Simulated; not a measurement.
```xyz
8
Lattice="3.7101 0.0000 0.0000 -0.1317 5.4336 0.0000 -0.5518 -2.5362 5.2928" Properties=species:S:1:pos:R:3 pbc="T T T"
Na    1.1794    2.8946    5.2871
Cu    3.2235    2.7898    2.7316
Cu   -0.1626    0.1070    2.5335
Cu   -0.6030    0.1793    5.2773
O    -0.0637    1.3953    3.9235
O    -0.1887   -1.1856    3.9176
O     3.2547    4.0818    1.3466
O     3.1223    1.5014    1.3417
```

Space group P1. Effective Hubbard U: 4.0 eV on Cu d. The cell comes from a database of computed structures, not from a measurement.

Method: DFT PBE+U, scalar-relativistic, plane waves, PAW.

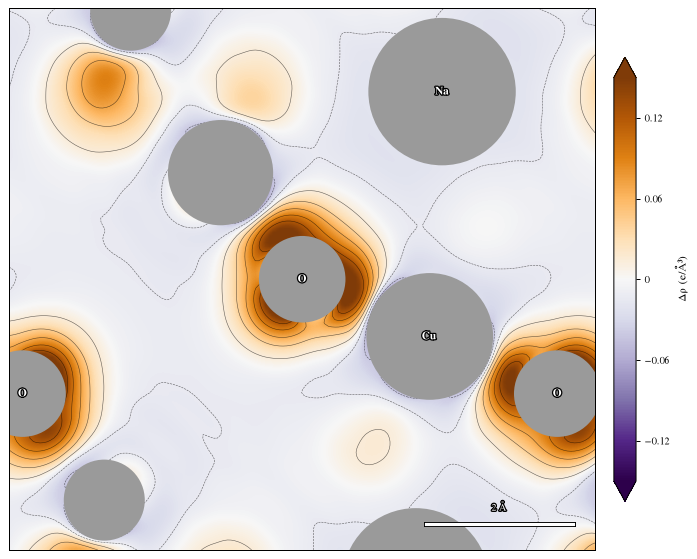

NaCu$_{3}$O$_{4}$. Deformation density (self-consistent density less superposed neutral spherical atoms): a map on the (111) plane of the conventional cell, with grey discs over the atomic cores. Cores are masked to 1.0 Å (Na), 0.9 Å (Cu) and 0.6 Å (O).

In a PAW calculation such maps are meaningful between the atoms, not at the nuclei.

What does the deformation density say about the bonding?

Answer. Cu–O (1.88 Å): Δρ is +0.05 e/Å³ at the midpoint (close to a masked core, so read it with care).
Na–O (2.38 Å): Δρ is +0.014 e/Å³ at the midpoint (close to a masked core, so read it with care) (this contact isn't in the plane drawn).
Cu–Cu (2.71 Å): Δρ is about zero at the midpoint (this contact isn't in the plane drawn).
Cu–Na (3.05 Å): Δρ is −0.010 e/Å³ at the midpoint (this contact isn't in the plane drawn).
Over the whole cell, outside the masked cores, the largest gain lies at the edge of the masked core of O, and the largest loss lies at the edge of the masked core of Cu.
In all about 0.23 e an atom is rearranged against the free atoms.
Bader charges: Na +0.88, Cu +1.03 and O −0.99 e.

Timing: the run behind this (8 atoms in its input) took 3.8 min (wall time) on 2 threads of Intel Xeon at 2.5 GHz (Skylake/Cascade Lake), with a peak memory of 1.1 GiB. The command was `dft run input.yaml --threads 2 --pin off --max-ram 4096MiB --backend cpu --events-out ev --progress --plain --runs-dir out`. The host was shared, so the time is rough. The program was a development build.
